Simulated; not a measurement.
# S_O in AlPO₄: formation energy and charge states

S on an O site (S_O) in AlPO₄ (P3₁21), in a supercell of 72 atoms. The total energies were computed with PBEsol. Formation energies are given with chemical potentials of the pure elements. For O that is the O-rich limit. Other conditions shift all charge states alike, by an amount that depends on the compounds of S too. The solid line is the lowest formation energy, dotted lines continue each charge state, and the slope is the charge.

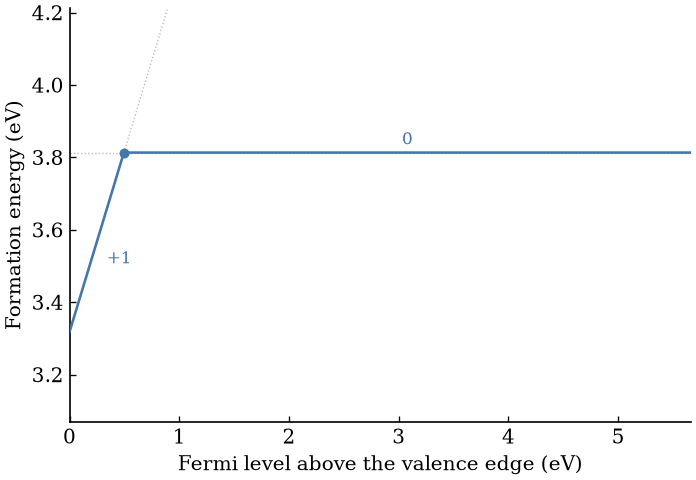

**Which charge state is the lowest with the Fermi level 1.1 eV above the valence edge, and what does the defect cost there?** 0, at 3.81 eV.

**Where is the level ε(+1/0)?** 0.50 eV above the valence edge, which is 5.17 eV below the conduction edge.

**Does it act as a donor or an acceptor when the Fermi level is in the middle of the gap?** Neither: it is neutral there.

Charge states from +1 to −1 were run. Charged states carry corrections for the periodic images and the potential's zero, of up to 0.52 eV. PBEsol gives a gap of 5.66 eV, probably less than the measured one, and it can misplace deep levels by an eV or more. S is taken from the pure element. If one of its compounds is more stable under these conditions, the defect costs more, by the same amount in every charge state. Whether AlPO₄ takes this structure at room conditions isn't tested here.

Wall times in the study that this comes from, which may hold more runs than are used here, all on 4 threads of Arm Neoverse V1, shared host:

| run | level | formula | atoms | charge | k-mesh | cutoff | runs | wall time |
| --- | --- | --- | --- | --- | --- | --- | --- | --- |
| relaxation of atoms | PBEsol, spin-polarised | Al12P12SO47 | 72 | -1 | 1×1×1 | 420 eV | 1 | 8.3 min |
| relaxation of atoms | PBEsol | Al12P12SO47 | 72 | 0 | 1×1×1 | 420 eV | 1 | 92 s |
| relaxation of atoms | PBEsol, spin-polarised | Al12P12SO47 | 72 | +1 | 1×1×1 | 420 eV | 1 | 4.9 min |
| relaxation of atoms and bands | PBEsol | AlPO4 | 18 | 0 | 2×2×1 | 420 eV | 1 | 3.7 min |
| SCF and fields at the nuclei, from a saved state | PBEsol, spin-polarised | Al12P12SO47 | 72 | -1 | 2×2×2 | 420 eV | 1 | 3.3 min |
| SCF, from a saved state | PBEsol | Al12P12SO47 | 72 | 0 | 2×2×2 | 420 eV | 3 | 77 s each |
| SCF and fields at the nuclei, from a saved state | PBEsol, spin-polarised | Al12P12SO47 | 72 | +1 | 2×2×2 | 420 eV | 1 | 3.3 min |
| SCF and bands | PBEsol | AlPO4 | 18 | 0 | 4×4×2 | 420 eV | 1 | 2.2 min |
| place-levels (post-processing) | PBEsol | Al12P12SO47 | 72 | 0 | – | – | 1 | 0.38 s |

Each time is that of one step. Some steps read the files of earlier runs, which need not all be listed here.
